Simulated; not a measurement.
# LiAl3Ga3As6 (charge +1): single-point calculation

System: LiAl3Ga3As6 (defect cell, 13 atoms in the cell, total charge +1).
Method: DFT LDA, scalar-relativistic, plane waves, PAW, PAW set soft_1, no spin polarisation.

The structure derives from a Materials Project entry. Figures and captions count atoms from 1; the log counts them from 0 in places.

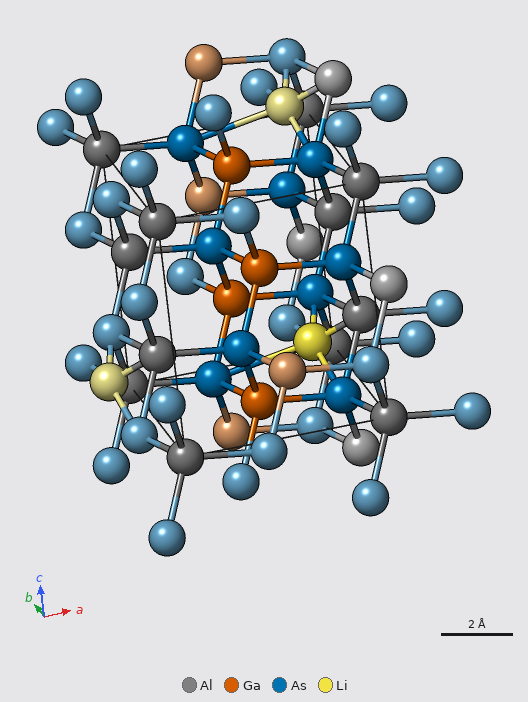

Fig. 1: The structure (ball-and-stick view of the cell of the calculation, seen slightly off an axis; neighbours outside the cell are drawn fainter).

### Results in brief

```csv
quantity,value
outcome,converged
electrons treated,140
free energy,−41512.7625 eV
Fermi energy,7.767 eV
gap on the k-point mesh,0.89 eV
pressure,6.55 GPa
largest force (length of the vector),9.524 eV/Å
hardware,"4 threads of Arm Neoverse V1, 24 GiB of memory available, shared host"
wall time,35 s (CPU time 2.3 min)
peak memory,1 GiB
```

The program warns: the PAW datasets were made with another functional.

### The input
```yaml
crystal:
  lattice:
    - [0.0, -2.2931377566, 6.4853043265]
    - [0.0, -6.8794132699, 0.0]
    - [5.9577466548, -3.4397066349, 0.0]
  atoms:
    - { symbol: Al, position: [0.9991920907, 0.6669359698, 0.6666666667] }
    - { symbol: Al, position: [0.9991920907, 0.3336026364, 0.3333333333] }
    - { symbol: Al, position: [0.9991920907, 0.0002693031, 1.0] }
    - { symbol: Ga, position: [0.5005441628, 0.1664852791, 0.6666666667] }
    - { symbol: Ga, position: [0.5005441628, 0.8331519457, 0.3333333333] }
    - { symbol: Ga, position: [0.5005441628, 0.4998186124, 0.0] }
    - { symbol: As, position: [0.3751921342, 0.5416026219, 0.6666666667] }
    - { symbol: As, position: [0.3751921342, 0.2082692886, 0.3333333333] }
    - { symbol: As, position: [0.3751921342, 0.8749359553, 0.0] }
    - { symbol: As, position: [0.8750746123, 0.0416417959, 0.6666666667] }
    - { symbol: As, position: [0.8750746123, 0.7083084626, 0.3333333333] }
    - { symbol: As, position: [0.8750746123, 0.3749751292, 0.0] }
    - { symbol: Li, position: [0.8125292172, 0.6043123213, 0.1666666667] }
total_charge: 1
basis:
  ecutwfc: 420
kpoints:
  mp_grid: { grid: [4, 4, 4] }
hamiltonian:
  xc: lda
  pseudopotentials: { kind: paw, paw: { folder: soft_1 } }
scf:
  occupations: { method: gaussian, width: 0.05 }
output:
  forces: true
  stress: true
  eigenvalues: true
  write_density: true
  write_potential: true
  elf: true
  volumetric_format: npy
```

Run as:
```bash
dft run input.yaml --threads 4 --pin off --max-ram 8192MiB --backend cpu --events-out ev --progress --plain --runs-dir out
```

### What the program printed
```
Warning: [file] the record states the generating functional pbe (its physics header spells it `PBE`), which answers neither for hamiltonian.xc's functional nor for the lda family's — results may be inconsistent (PPs are generated against a specific XC)
Warning: [file] the record states the generating functional pbe (its physics header spells it `PBE`), which answers neither for hamiltonian.xc's functional nor for the lda family's — results may be inconsistent (PPs are generated against a specific XC)
Warning: [file] the record states the generating functional pbe (its physics header spells it `PBE`), which answers neither for hamiltonian.xc's functional nor for the lda family's — results may be inconsistent (PPs are generated against a specific XC)
Warning: [file] the record states the generating functional pbe (its physics header spells it `PBE`), which answers neither for hamiltonian.xc's functional nor for the lda family's — results may be inconsistent (PPs are generated against a specific XC)
Engine: dft, aarch64-unknown-linux-gnu
Pseudopotentials: kind: paw
Pseudopotential: Al, paw, valence charge 3, recommended cutoff 420 eV (normal), [file]
Pseudopotential: Ga, paw, valence charge 13, recommended cutoff 420 eV (normal), [file]
Pseudopotential: As, paw, valence charge 15, recommended cutoff 420 eV (normal), [file]
Pseudopotential: Li, paw, valence charge 3, recommended cutoff 420 eV (normal), [file]
Functional definition: SPW92
  exchange = slater_x
  correlation = pw_c
Crystal: 13 atoms, lattice volume = 265.805 Å³
Basis set: ecut = 420 eV, 5219 PW (Γ)
Bands: 84, of which v1, the nominal top of the filled ones, is band 70 counted from 1 (69 counted from 0)
Symmetry: 1 space group operations
Space group: P1 (ITA 1), of the structure as read, at distance tolerance 6.4e-5 Å
k-points: 36 of 64 (time reversal used)
Non-local potential: Al, projectors of the file, l = 0: 2, l = 1: 2, l = 2: 1
Non-local potential: Ga, projectors of the file, l = 0: 2, l = 1: 2, l = 2: 3, l = 3: 1
Non-local potential: As, projectors of the file, l = 0: 2, l = 1: 2, l = 2: 3, l = 3: 1
Non-local potential: Li, projectors of the file, l = 0: 3, l = 1: 2, l = 2: 1
PAW form: soft (Blöchl's): semilocal exchange-correlation on the pseudo side does not see the compensation charge
PAW frozen core: Al, regenerated for the run's functional, and the local potential with it (the file was generated under x = pbe(κ = 0.804, μ = 0.2195149727645171), c = pbe(β = 0.06672455060314922))
PAW frozen core: Ga, regenerated for the run's functional, and the local potential with it (the file was generated under x = pbe(κ = 0.804, μ = 0.2195149727645171), c = pbe(β = 0.06672455060314922))
PAW frozen core: As, regenerated for the run's functional, and the local potential with it (the file was generated under x = pbe(κ = 0.804, μ = 0.2195149727645171), c = pbe(β = 0.06672455060314922))
PAW one-centre angular grid: Al, 110 points (default); XC on 64 Gauss nodes
PAW one-centre angular grid: Ga, 590 points (default); XC on 64 Gauss nodes
PAW one-centre angular grid: As, 590 points (default); XC on 64 Gauss nodes
PAW one-centre angular grid: Li, 110 points (default); XC on 64 Gauss nodes
Initial density: superposition of atomic densities (chi_scale 0.1, normalization cell, long waves kept (reshape's long-wave potential 0.03 eV rms))
Initial wavefunctions: pseudopotential atomic-orbital guess
Functional: x = slater, c = lda
SCF iter   1: F=—  HF=-41516.976236 eV  |F-HF|=—  |Δ(HF+E_count)|=         —  Δρ=5.94e-2  dr2=1.18e1  ethr=3.10e-3  ⟨swp⟩=6.4  Hψ=11335  notcnv=0  defer=13
preconditioner: auto → Resta (q_TF=auto, 2.452 Å⁻¹)  ε∞=3.3  [insulator: Δε(μ)=1.138 eV  Ē_g=13.264 eV  σ=0.050 eV  W_gap=1.00  n_scr=68 (ndim 8)  ℏωp=20.1 eV  f_vac=0.000  D(μ)=0.00/eV (n_scr^D=0)  ε∞_Penn≈3.3]
SCF iter   2: F=—  HF=-41513.690906 eV  |F-HF|=—  |Δ(HF+E_count)|=    3.29e0  Δρ=2.69e-2  dr2=2.26e0  ethr=3.10e-3  ⟨swp⟩=3.0  Hψ=5405  notcnv=0  defer=249
SCF iter   3: F=—  HF=-41512.852033 eV  |F-HF|=—  |Δ(HF+E_count)|=   8.39e-1  Δρ=8.01e-3  dr2=1.94e-1  ethr=1.62e-3  ⟨swp⟩=3.0  Hψ=5745  notcnv=0  defer=249
SCF iter   4: F=—  HF=-41512.764640 eV  |F-HF|=—  |Δ(HF+E_count)|=   8.74e-2  Δρ=3.48e-3  dr2=2.77e-2  ethr=1.38e-4  ⟨swp⟩=3.0  Hψ=5728  notcnv=0  defer=249
SCF iter   5: F=—  HF=-41512.762847 eV  |F-HF|=—  |Δ(HF+E_count)|=   1.79e-3  Δρ=9.24e-4  dr2=3.11e-3  ethr=1.98e-5  ⟨swp⟩=2.1  Hψ=4477  notcnv=0  defer=248
SCF iter   6: F=—  HF=-41512.762589 eV  |F-HF|=—  |Δ(HF+E_count)|=   2.58e-4  Δρ=3.93e-4  dr2=4.55e-4  ethr=2.22e-6  ⟨swp⟩=2.0  Hψ=5260  notcnv=0  defer=248
SCF iter   7: F=—  HF=-41512.762487 eV  |F-HF|=—  |Δ(HF+E_count)|=   1.03e-4  Δρ=1.16e-4  dr2=2.97e-5  ethr=3.25e-7  ⟨swp⟩=2.0  Hψ=5260  notcnv=0  defer=248
SCF iter   8: F=—  HF=-41512.762489 eV  |F-HF|=—  |Δ(HF+E_count)|=   2.87e-6  Δρ=3.60e-5  dr2=2.90e-6  ethr=2.12e-8  ⟨swp⟩=2.0  Hψ=5484  notcnv=0  defer=248
SCF iter   9: F=—  HF=-41512.762491 eV  |F-HF|=—  |Δ(HF+E_count)|=   1.62e-6  Δρ=1.38e-5  dr2=5.60e-7  ethr=2.07e-9  ⟨swp⟩=2.0  Hψ=5260  notcnv=0  defer=248
SCF iter  10: F=-41512.762490 eV  HF=-41512.762490 eV  |F-HF|=2.68e-8  |Δ(HF+E_count)|=   6.17e-7  Δρ=4.02e-6  dr2=3.14e-8  ethr=7.14e-11  ⟨swp⟩=14.6  Hψ=26371  notcnv=0
SCF 1 converged in 10 iterations: F = -41512.762490 eV  dr2 = 3.14e-8
  greatest PAW one-centre occupation: 1.001 electrons in one spin orbital (limit 2), on the Li atom at site 12 (counted from 0), in its partial waves of l = 0
```

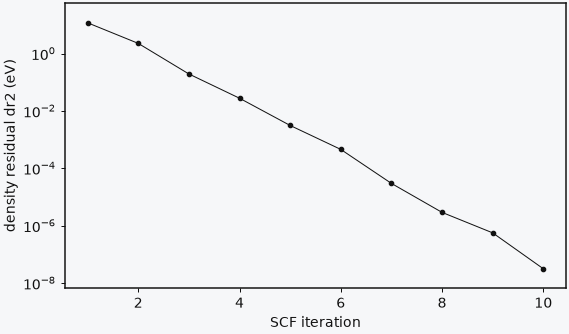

Fig. 2: Convergence of the self-consistent field: density residual dr2 against the SCF iteration. The residual falls at every step.

```
SCF converged after 10 iterations
Free energy (F): -41512.762490 eV
Harris-Foulkes:  -41512.762490 eV  (|F-HF|=2.68e-8)
Internal energy: -41512.762490 eV  (E = F + TS)
E sigma→0 (E₀):  -41512.762490 eV
Fermi energy:    7.766985 eV
--- Per-component energies (eV) ---
  E_band       = -1856.857657
  E_kinetic    = 1014.657851
  E_local      = -19083.352175  (includes V_loc(G=0)·N_el)
  E_nonlocal   = -2597.133377
  E_hartree    = 10743.334483
  E_xc         = -728.761098
  E_vxc        = -709.631397  (∫ρ·V_xc dr)
  E_paw        = -18698.098249  (= ΣΔE_a)
  E_vpaw       = -1968.065547  (= ΣTr[D̂ρ^β])
  E_aug_tail   = -0.000382  (compensation charges beyond the density's cutoff)
  E_ewald      = -12181.213512
  E_core_change = 17.803968  (= ΣΔE_core)
  E_smearing   = -0.000000  (= −TS)
  E_closure    = 0.000000  (closes the sum)
  E_deformation_potential = 14.196019  (in the stress; not in F)
  Σ components = -41512.762490   (vs F -41512.762490, Δ=0.00e0)
--- Forces (eV/Å), atoms counted from 1 ---
  atom   1  Al    -0.11658574    -0.22568439     0.36845540
  atom   2  Al     3.61434373     2.88126909     4.60015110
  atom   3  Al    -0.20508424     0.01118244     0.36863030
  atom   4  Ga    -0.04140136    -0.06629923    -0.15229340
  atom   5  Ga     0.17743867    -0.13750027    -0.74782302
  atom   6  Ga    -0.04747407     0.18255453    -0.47609763
  atom   7  As    -0.00634796     0.02860236     0.13418639
  atom   8  As    -0.00454584     0.02071496     0.19801066
  atom   9  As     0.00459193     0.00263611     0.16587676
  atom  10  As     0.05778963    -0.04479451    -0.16487922
  atom  11  As     3.93789116    -4.79565330     1.72060475
  atom  12  As    -0.17952167     0.42409966    -0.01191542
  atom  13  Li    -7.19111792     1.71888397    -6.00291635
  max |Σ_I F_I| component: 2.37e-5 eV/Å
--- Stress (GPa, compression-positive) ---
        6.233429      -1.438284       3.237198
       -1.438284       7.708936       0.816654
        3.237198       0.816655       5.721444
  P = ⅓ Tr σ = 6.5546 GPa (65.546 kbar)
--- Band table (eV; the first three rows and the last of 36) ---
  k-point 0: bands = ["-39.0806", "-28.0479", "-28.0292", "-28.0125", "-28.0001", "-27.9932", "-27.9109", "-27.9072", "-27.8956", "-27.8862", "-27.8824", "-27.6466", "-27.6417", "-27.6337", "-27.6255", "-27.6238", "-27.6050", "-27.6008", "-27.5957", "-27.5903", "-27.5850", "-27.5693", "-27.5660", "-27.5504", "-27.5446", "-27.5436", "-27.5379", "-27.5359", "-27.5185", "-27.5158", "-27.5141", "-7.4154", "-7.3939", "-7.3863", "-7.3185", "-7.3045", "-7.2969", "-7.2846", "-7.2818", "-7.2188", "-7.2125", "-7.2007", "-7.1803", "-7.1775", "-7.1114", "-7.1091", "-5.2588", "-3.8482", "-3.6363", "-3.2430", "-2.8673", "-2.7760", "0.8145", "0.9762", "1.1008", "1.5075", "1.7261", "3.1860", "3.2603", "3.7991", "3.8220", "4.8214", "4.8872", "5.2843", "5.4233", "5.7340", "6.0719", "7.1724", "7.2312", "7.3239", "8.2597", "8.8092", "9.2316", "9.5820", "10.5817", "10.8692", "11.0548", "11.1986", "11.2239", "11.4706", "11.6192", "11.7967", "11.9579", "12.5220"]
  k-point 1: bands = ["-39.0806", "-28.0479", "-28.0292", "-28.0125", "-28.0001", "-27.9932", "-27.9109", "-27.9072", "-27.8956", "-27.8862", "-27.8824", "-27.6466", "-27.6417", "-27.6337", "-27.6255", "-27.6238", "-27.6050", "-27.6008", "-27.5957", "-27.5903", "-27.5850", "-27.5693", "-27.5660", "-27.5504", "-27.5446", "-27.5436", "-27.5379", "-27.5359", "-27.5185", "-27.5158", "-27.5141", "-7.4154", "-7.3947", "-7.3854", "-7.3177", "-7.3055", "-7.2987", "-7.2874", "-7.2790", "-7.2190", "-7.2125", "-7.1991", "-7.1813", "-7.1785", "-7.1111", "-7.1090", "-5.0676", "-4.0211", "-3.6467", "-3.4237", "-2.8831", "-2.8003", "0.8032", "0.9784", "1.2040", "1.4011", "2.0441", "3.5565", "3.8288", "3.9064", "4.1877", "4.7157", "4.8745", "4.9644", "5.3831", "5.5397", "5.8512", "6.1207", "6.6555", "7.1102", "8.7713", "9.4741", "9.6334", "9.8097", "10.0711", "10.3827", "11.0197", "11.2180", "11.4104", "11.4409", "11.5948", "11.9967", "12.1786", "12.4021"]
  k-point 2: bands = ["-39.0806", "-28.0479", "-28.0292", "-28.0125", "-28.0001", "-27.9932", "-27.9109", "-27.9072", "-27.8956", "-27.8862", "-27.8824", "-27.6466", "-27.6416", "-27.6337", "-27.6255", "-27.6238", "-27.6050", "-27.6008", "-27.5957", "-27.5903", "-27.5850", "-27.5693", "-27.5660", "-27.5504", "-27.5446", "-27.5436", "-27.5379", "-27.5359", "-27.5185", "-27.5158", "-27.5141", "-7.4155", "-7.3957", "-7.3838", "-7.3166", "-7.3067", "-7.3025", "-7.2891", "-7.2763", "-7.2189", "-7.2125", "-7.1970", "-7.1828", "-7.1793", "-7.1108", "-7.1089", "-4.6122", "-4.4909", "-3.8418", "-3.1998", "-3.0405", "-2.8719", "0.7385", "1.0870", "1.2625", "1.3723", "3.1112", "3.4761", "3.7013", "3.7638", "4.2354", "4.6654", "4.7419", "4.9951", "5.3411", "5.3932", "6.2138", "6.2365", "6.6130", "6.8503", "8.2227", "8.6055", "8.9568", "9.9119", "10.2946", "10.4029", "11.0460", "11.3127", "11.4182", "11.6230", "11.8375", "11.9818", "11.9967", "12.0497"]
  k-point 35: bands = ["-39.0806", "-28.0479", "-28.0292", "-28.0125", "-28.0001", "-27.9932", "-27.9109", "-27.9072", "-27.8956", "-27.8862", "-27.8824", "-27.6466", "-27.6417", "-27.6337", "-27.6255", "-27.6238", "-27.6050", "-27.6008", "-27.5957", "-27.5903", "-27.5850", "-27.5693", "-27.5660", "-27.5504", "-27.5446", "-27.5435", "-27.5379", "-27.5359", "-27.5185", "-27.5158", "-27.5141", "-7.4167", "-7.3920", "-7.3891", "-7.3167", "-7.3053", "-7.2975", "-7.2920", "-7.2776", "-7.2190", "-7.2121", "-7.1980", "-7.1816", "-7.1787", "-7.1112", "-7.1086", "-4.5152", "-4.2423", "-3.6860", "-3.6035", "-3.4564", "-2.8554", "0.7051", "1.0815", "1.7523", "1.8526", "2.6990", "2.9205", "4.1369", "4.1636", "4.4646", "4.6819", "5.0672", "5.2352", "5.5507", "5.6977", "5.7480", "5.8429", "6.1396", "6.2404", "8.3681", "8.6820", "9.2276", "9.7158", "9.7927", "10.2739", "10.4891", "11.0276", "11.1938", "11.2566", "11.4643", "11.7648", "11.8657", "11.9867"]
```

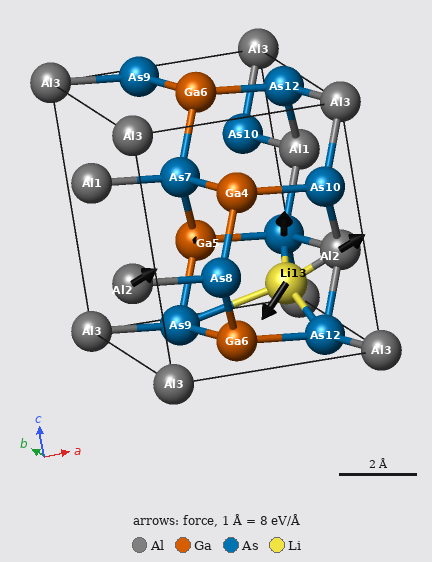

Fig. 3: Forces on the atoms as black arrows (ball-and-stick view of the cell of the calculation, seen slightly off an axis; atoms are numbered from 1 in the order of the input); the smallest are left out. The largest act on Li13 (9.52 eV/Å); Al2 (6.52 eV/Å); As11 (6.44 eV/Å). The geometry is not a stationary point of this energy.

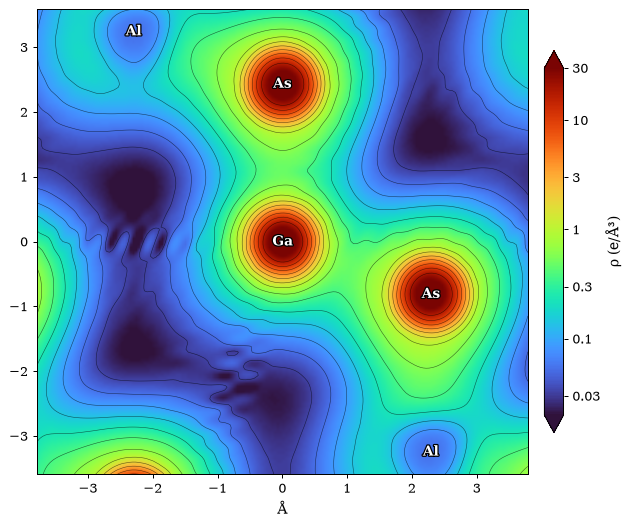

Fig. 4: Valence electron density on the (001) plane of the calculation cell. The section cuts through Al, Ga and As sites. Ga–As (2.43 Å): the density is about 0.49 e/Å³ at the midpoint. Al–As (2.44 Å): ρ is about 0.48 e/Å³ halfway. Away from the nuclei the density in this plane falls to 0.008 e/Å³ at its lowest. The fields are those of the smooth PAW valence density.
